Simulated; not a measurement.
**Tc of LaNiC2 (Amm2) from its phonons**

Wanted: λ, ω_log and Tc of LaNiC2 (Amm2). The cell shown first is a relaxed one, from steps not shown here.

Main program and level: unnamed code; DFT PBEsol, scalar-relativistic, plane waves, PAW.

The experiments to compare with:

For LaNiC2 (Czochralski-grown high-purity single crystal, broad transition), “Unconventional superconductivity and an ambient-pressure magnetic quantum critical point in single-crystal LaNiC2” (2018, arxiv:1806.03818) gives, by magnetic penetration depth, tunnel diode oscillator: superconducting transition temperature (midpoint of diamagnetic transition) 3 K.

## 1. The cell after earlier relaxation steps

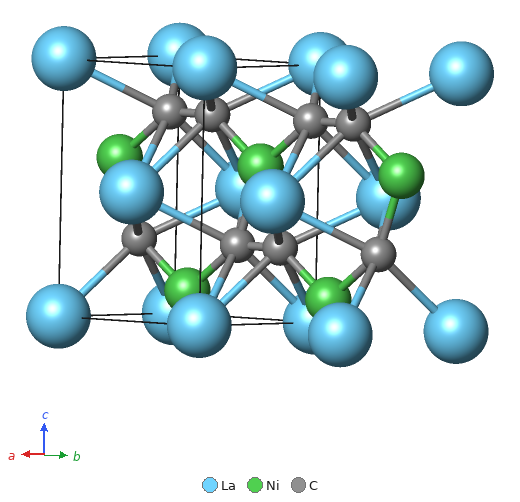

The starting structure, seen from a free direction (lanthanum blue, nickel green, carbon grey). 1×2×1 cells are drawn. This picture shows the conventional cell, with its axes. Some periodic images of atoms are drawn too.

## 2. Electron–phonon run: q 2×3×3, k 8×9×9, scattering 12×12×12

The run that gives the couplings also evaluates McMillan's and Allen and Dynes's formulas and, where asked, the Eliashberg equations, over a range of μ*.

The input, input.yaml:

```yaml
crystal:
  lattice:
    - [3.9499092668, 0.0, 0.0]
    - [0.0, 2.2636105367, 3.0156264844]
    - [0.0, -2.2636105367, 3.0156264844]
  atoms:
    - { symbol: La, position: [0.0, 0.0010607626, 0.0010607626] }
    - { symbol: Ni, position: [0.5, 0.6116286879, 0.6116286879] }
    - { symbol: C, position: [0.5, 0.4519587821, 0.1503507674] }
    - { symbol: C, position: [0.5, 0.1503507674, 0.4519587821] }
kpoints:
  mp_grid: { grid: [8, 9, 9] }
hamiltonian:
  xc: pbesol
scf:
  occupations: { method: methfessel_paxton, width: 0.2 }
output:
  eigenvalues: true
phonons:
  method: dfpt
  qmesh: [2, 3, 3]
  temperatures: { t_max: 1000, t_step: 50 }
  qpath:
    path:
      - [[0.0, 0.0, 0.0], [0.0, 0.5, 0.5]]
      - [[0.0, 0.0, 0.0], [0.5, 0.0, 0.0]]
    npoints: 6
  electrical_resistivity:
    mesh: [12, 12, 12]
    temperatures: [20.0, 50.0, 80.0, 100.0, 150.0, 200.0, 273.0, 300.0, 400.0, 500.0, 600.0, 800.0]
  superconductivity: { mesh: [12, 12, 12] }
```

Launch:

```console
> dft run input.yaml --threads 16 --pin off --max-ram 61440MiB --backend cuda --events-out ev --progress --plain --runs-dir out
```

Numbers of over 12 decimals in the logs are rounded to 6 here.

The program printed:

```text
Engine: dft, aarch64-unknown-linux-gnu
Pseudopotentials: kind: paw
Pseudopotential: La, paw, valence charge 11, recommended cutoff 420 eV (normal), La.paw
Pseudopotential: Ni, paw, valence charge 18, recommended cutoff 420 eV (normal), Ni.paw
Pseudopotential: C, paw, valence charge 4, recommended cutoff 420 eV (normal), C.paw
Functional definition: PBEsol
  exchange = pbesol_x
  correlation = pbesol_c
[...]
Crystal: 4 atoms, lattice volume = 53.926 Å³
Basis set: ecut = 420 eV, 1049 PW (Γ), exchange–correlation on 54×54×54 points (8 copies of the dense FFT grid, shifted against one another)
Bands: 23, of which v1, the nominal top of the filled ones, is band 19 counted from 1 (18 counted from 0)
Symmetry: 4 space group operations
k-points: 125 of 648 (time reversal used)
Non-local potential: La, projectors of the file, l = 0: 3, l = 1: 2, l = 2: 2, l = 3: 3
Non-local potential: Ni, projectors of the file, l = 0: 3, l = 1: 2, l = 2: 3, l = 3: 1
Non-local potential: C, projectors of the file, l = 0: 2, l = 1: 2, l = 2: 1
PAW form: soft (Blöchl's): semilocal exchange-correlation on the pseudo side does not see the compensation charge
PAW frozen core: La, regenerated for the run's functional, and the local potential with it (the file was generated under x = pbe(κ = 0.804, μ = 0.219515), c = pbe(β = 0.066725))
PAW frozen core: Ni, regenerated for the run's functional, and the local potential with it (the file was generated under x = pbe(κ = 0.804, μ = 0.219515), c = pbe(β = 0.066725))
PAW frozen core: C, regenerated for the run's functional, and the local potential with it (the file was generated under x = pbe(κ = 0.804, μ = 0.219515), c = pbe(β = 0.066725))
PAW one-centre angular grid: La, 590 points (default); XC on 64 Gauss nodes
PAW one-centre angular grid: Ni, 590 points (default); XC on 64 Gauss nodes
PAW one-centre angular grid: C, 110 points (default); XC on 64 Gauss nodes
Initial density: superposition of atomic densities (neutral atoms: chi_scale 0, normalization atom), corrected by the library's trained network
Initial wavefunctions: pseudopotential atomic-orbital guess
[...]
Functional: x = pbesol(κ = 0.804, μ = 0.123457), c = pbesol(β = 0.046)
SCF iter   1: F=—  HF=-12460.815994 eV  |F-HF|=—  |Δ(HF+E_count)|=         —  Δρ=2.16e-2  dr2=1.91e-1  ethr=1.77e-3  ⟨swp⟩=4.5  Hψ=11136  notcnv=0
preconditioner: auto → Kerker (q_TF=auto, 2.562 Å⁻¹)  [metal: Δε(μ)=0.004 eV  Ē_g=9.044 eV  σ=0.200 eV  W_gap=0.02  n_scr=16 (ndim 8)  ℏωp=26.3 eV  f_vac=0.000  D(μ)=2.24/eV (n_scr^D=20)]
SCF iter   2: F=—  HF=-12460.794395 eV  |F-HF|=—  |Δ(HF+E_count)|=   2.16e-2  S|Δr|=    0.00e0  Δρ=3.78e-3  dr2=9.45e-3  ethr=5.15e-4  ⟨swp⟩=2.5  Hψ=5130  notcnv=0
[...]
SCF iter  11: F=-12460.792480 eV  HF=-12460.792480 eV  |F-HF|=3.64e-12  |Δ(HF+E_count)|=  1.82e-11  S|Δr|=    0.00e0  Δρ=9.82e-8  dr2=6.68e-12  ethr=1.00e-12  ⟨swp⟩=5.6  Hψ=17076  notcnv=0
SCF 1 converged in 11 iterations: F = -12460.792480 eV  dr2 = 6.68e-12
  greatest PAW one-centre occupation: 1.001 electrons in one spin orbital (limit 2), on the Ni atom at site 1 (counted from 0), in its partial waves of l = 1
phonons: the bands overlap, so this run is a metal and interpolates without the dipole-dipole term. If the crystal is really an insulator or semiconductor, its LO-TO splitting is missing
[...]
NSCF: frozen V_eff on 125 k-points, pencils in batches of 32, up to order 92
[...]
NSCF: frozen V_eff on 125 k-points
[...]
DFPT response loops at q = (0, 0, 0) (fractional): preconditioner auto → Kerker (q_TF=auto, 2.562 Å⁻¹) (partly filled bands, converged f_vac=0.000); β = 1.00, the filter's whole step (`scf.mixing.beta` (0.50) is not read by the response loops under this deck's `scf.mixing.preconditioner`; to damp them name `kerker` or `kerker_dos`, under which they read `scf.mixing.beta`, and type it under 1.00, their step now; both keys bind the ground state too); Anderson in place of MSR1; while a model of the screening serves, it and β = 1 on shorter waves in the place of filter and β
[...]
NSCF: frozen V_eff on 125 k-points
[...]
SCF 2 converged in 11 iterations: F = -12460.792480 eV  dr2 = 6.72e-12
[...]
SCF converged after 11 iterations
[...]
Hall coefficient in a weak field at 50 K (a third of the trace): 3.898e-10 m³/C (as a tensor it moves by 13.5 % between the two finest meshes); by each state's relaxation time: 3.738e-10 m³/C; by a constant relaxation time: 1.507e-10 m³/C
  mean free path at 80 K (of a tensor a third of its trace): 21.9 nm by what each carries, 17.7 by the Fermi surface alone
  Hall coefficient in a weak field at 80 K (a third of the trace): 3.281e-10 m³/C (as a tensor it moves by 12.4 % between the two finest meshes); by each state's relaxation time: 3.117e-10 m³/C; by a constant relaxation time: 1.506e-10 m³/C
  mean free path at 100 K (of a tensor a third of its trace): 13.8 nm by what each carries, 11.3 by the Fermi surface alone
  Hall coefficient in a weak field at 100 K (a third of the trace): 3.187e-10 m³/C (as a tensor it moves by 12.1 % between the two finest meshes); by each state's relaxation time: 3.034e-10 m³/C; by a constant relaxation time: 1.507e-10 m³/C
  mean free path at 150 K (of a tensor a third of its trace): 6.47 nm by what each carries, 5.41 by the Fermi surface alone
  Hall coefficient in a weak field at 150 K (a third of the trace): 3.174e-10 m³/C (as a tensor it moves by 11.8 % between the two finest meshes); by each state's relaxation time: 3.040e-10 m³/C; by a constant relaxation time: 1.514e-10 m³/C
  mean free path at 200 K (of a tensor a third of its trace): 4.05 nm by what each carries, 3.43 by the Fermi surface alone
  Hall coefficient in a weak field at 200 K (a third of the trace): 3.198e-10 m³/C (as a tensor it moves by 11.2 % between the two finest meshes); by each state's relaxation time: 3.075e-10 m³/C; by a constant relaxation time: 1.524e-10 m³/C
  mean free path at 273 K (of a tensor a third of its trace): 2.61 nm by what each carries, 2.22 by the Fermi surface alone
  Hall coefficient in a weak field at 273 K (a third of the trace): 3.194e-10 m³/C (as a tensor it moves by 10.2 % between the two finest meshes); by each state's relaxation time: 3.080e-10 m³/C; by a constant relaxation time: 1.540e-10 m³/C
  mean free path at 300 K (of a tensor a third of its trace): 2.31 nm by what each carries, 1.97 by the Fermi surface alone
  Hall coefficient in a weak field at 300 K (a third of the trace): 3.181e-10 m³/C (as a tensor it moves by 9.7 % between the two finest meshes); by each state's relaxation time: 3.069e-10 m³/C; by a constant relaxation time: 1.546e-10 m³/C
  mean free path at 400 K (of a tensor a third of its trace): 1.64 nm by what each carries, 1.40 by the Fermi surface alone
  Hall coefficient in a weak field at 400 K (a third of the trace): 3.087e-10 m³/C (as a tensor it moves by 8.4 % between the two finest meshes); by each state's relaxation time: 2.980e-10 m³/C; by a constant relaxation time: 1.564e-10 m³/C
  mean free path at 500 K (of a tensor a third of its trace): 1.30 nm by what each carries, 1.10 by the Fermi surface alone
  Hall coefficient in a weak field at 500 K (a third of the trace): 2.935e-10 m³/C (as a tensor it moves by 7.4 % between the two finest meshes); by each state's relaxation time: 2.831e-10 m³/C; by a constant relaxation time: 1.574e-10 m³/C
  mean free path at 600 K (of a tensor a third of its trace): 1.09 nm by what each carries, 0.913 by the Fermi surface alone
  Hall coefficient in a weak field at 600 K (a third of the trace): 2.738e-10 m³/C (as a tensor it moves by 6.7 % between the two finest meshes); by each state's relaxation time: 2.637e-10 m³/C; by a constant relaxation time: 1.574e-10 m³/C
  mean free path at 800 K (of a tensor a third of its trace): 0.866 nm by what each carries, 0.696 by the Fermi surface alone
  Hall coefficient in a weak field at 800 K (a third of the trace): 2.254e-10 m³/C (as a tensor it moves by 5.4 % between the two finest meshes); by each state's relaxation time: 2.159e-10 m³/C; by a constant relaxation time: 1.548e-10 m³/C
  the resistivity times a path that all electrons share, by the Fermi surface of the deck's mesh alone (a third of the trace): 1.665e-15 Ω·m²
  not converged in the mesh (λ; λ_tr; the resistivity at 20 K by 45.52 %; the resistivity at 50 K by 15.88 %; the resistivity at 80 K by 14.58 %; the resistivity at 100 K by 13.93 %; the resistivity at 150 K by 13.15 %; the resistivity at 200 K by 12.89 %; the resistivity at 273 K by 12.75 %; the resistivity at 300 K by 12.73 %; the resistivity at 400 K by 12.78 %; the resistivity at 500 K by 12.92 %; the resistivity [...]
  vibrations of 18 cells: unjudged by the run; compare a larger repeat
  the changes of the potential over all sites missed a rigid shift's by 0.00 % (the site terms' by 0.00 %)
  at the force constants' own smearing the fine mesh and the k-points of their solves give squared frequencies that differ by 3.9 % of the larger at the most, at (-0.5, 0.3333, -0.3333)
--- Superconductivity: potentials and phonons of a 2×3×3 supercell ---
           mesh         λ    ħω_log (meV)  μ* declared at (meV)
       12×12×12    0.8378          25.045               40.111
          6×6×6    0.8953          24.739               39.754
          3×3×3    0.5213          27.847               38.634
  λ by the species' shares of the modes' patterns: La 0.2671, Ni 0.1423, C 0.4285
  with the Fermi level up to 169.9 meV (the hardest mode) off, states and modes as they are: density of states 0.8503 to 1.2767 /eV of one spin and cell, λ 0.4987 to 1.0473
  transition temperature on the deck's mesh (K), isotropic and anisotropic, restricted to the Fermi surface (FSR) and over the full bandwidth (FBW), and the last with the density of states resolved in a narrower window:
        μ*   McMillan   Allen–Dynes      iso. FSR      iso. FBW    aniso. FSR    aniso. FBW  narrow window
      0.08     16.798        17.886        16.365        16.367        17.082        16.730         16.757
      0.10     14.925        15.793        14.080        14.022        14.800        14.442         14.506
      0.12     13.116        13.806        11.996        11.855        12.714        12.323         12.435
      0.13     12.239        12.854        11.028        10.840        11.743        11.329         11.468
      0.14     11.382        11.928        10.109         9.871        10.821        10.379         10.545
      0.16      9.736        10.164         8.415         8.077         9.116         8.614          8.835
      0.20      6.753         7.006         5.592         5.075         6.251         5.635          5.952
  isotope coefficients −∂ln Tc/∂ln M under μ* = 0.13, the force constants as they are, of the isotropic transitions restricted to the Fermi surface and over the full bandwidth: La 0.174 and 0.175, Ni 0.090 and 0.091, C 0.164 and 0.169
  gaps at the Fermi level over the full bandwidth under μ* = 0.1, 3.610 K: 1.309 to 2.935 meV
  gaps at the Fermi level over the full bandwidth under μ* = 0.13, 2.832 K: 0.935 to 2.290 meV
  gaps at the Fermi level over the full bandwidth under μ* = 0.16, 2.153 K: 0.636 to 1.734 meV
  not converged in the mesh (λ, the transition temperature): between neighbouring meshes, the two finest first, λ moves by 6.86 % and 41.78 % and the anisotropic transition temperature over the full bandwidth at μ* = 0.13 by 15.33 % and 77.60 %; converged means that the two finest part by at most 2.00 % and 5.00 %
  vibrations of 18 cells: unjudged by the run; compare a larger repeat
  the changes of the potential over all sites missed a rigid shift's by 0.00 % (the site terms' by 0.00 %)
  at the force constants' own smearing the fine mesh and the k-points of their solves give squared frequencies that differ by 3.9 % of the larger at the most, at (-0.5, 0.3333, -0.3333)
```

Elapsed: 52 s, on 1 × NVIDIA GB200 with 16 threads of Arm Neoverse V2, shared host; peak memory 3.3 GiB; 7.1 min of CPU time.

This run has no spin polarisation, although Ni can carry a moment.

Numbers from this step:

| Property | Result |
| --- | --- |
| volume per atom | 13.48 Å³/atom |
| metallic on mesh | yes |
| gap on the k-mesh | 0 eV |
| zero-point energy | 0.2702 eV/cell |
| share of imaginary modes in the plain interpolation between solved wavevectors | 0 |
| highest frequency, solved or plainly interpolated | 1355 cm⁻¹ |
| Debye temperature (second moment) | 907 K |
| resistivity at 300 K | 83.61 μΩ cm, mean of the axes |
| coupling constant λ | 0.8378 |
| density of states at the Fermi level | 1.093 states/eV a spin and cell |
| log mean phonon energy ħω_log | 25.05 meV |
| transport coupling constant λ_tr | 0.9139, 0.8154, 0.7753 (xx, yy, zz) |
| Drude plasma energy | 3.624, 2.963, 2.871 eV (xx, yy, zz) |
| resistivity times mean free path | 11.94, 17.79, 20.22 × 10⁻¹⁶ Ω m² (xx, yy, zz) |
| second-moment phonon energy ħω₂ | 40.11 meV |

Transition temperatures:

```
  μ*  McMillan Tc (K)  Allen–Dynes Tc (K)  isotropic Fermi-surface Tc (K)  isotropic full bandwidth Tc (K)  anisotropic Fermi-surface Tc (K)  anisotropic full bandwidth Tc (K)  anisotropic narrow window Tc (K)
0.08             16.8                17.9                            16.4                             16.4                              17.1                               16.7                              16.8
 0.1             14.9                15.8                            14.1                               14                              14.8                               14.4                              14.5
0.12             13.1                13.8                              12                             11.9                              12.7                               12.3                              12.4
0.13             12.2                12.9                              11                             10.8                              11.7                               11.3                              11.5
0.14             11.4                11.9                            10.1                             9.87                              10.8                               10.4                              10.5
0.16             9.74                10.2                            8.42                             8.08                              9.12                               8.61                              8.84
 0.2             6.75                7.01                            5.59                             5.08                              6.25                               5.63                              5.95
```

(Continued in part 2 of 2.)

[Logs are printed without paths, hosts, clocks, repeated set-up lines and the standing remarks that a program may print on its own settings, such as how far it seeks lower states.]

[Hosts, paths, dates, database ids (printed as entryN), source tags and the programs' standing remarks are cut or masked in the printed files.]
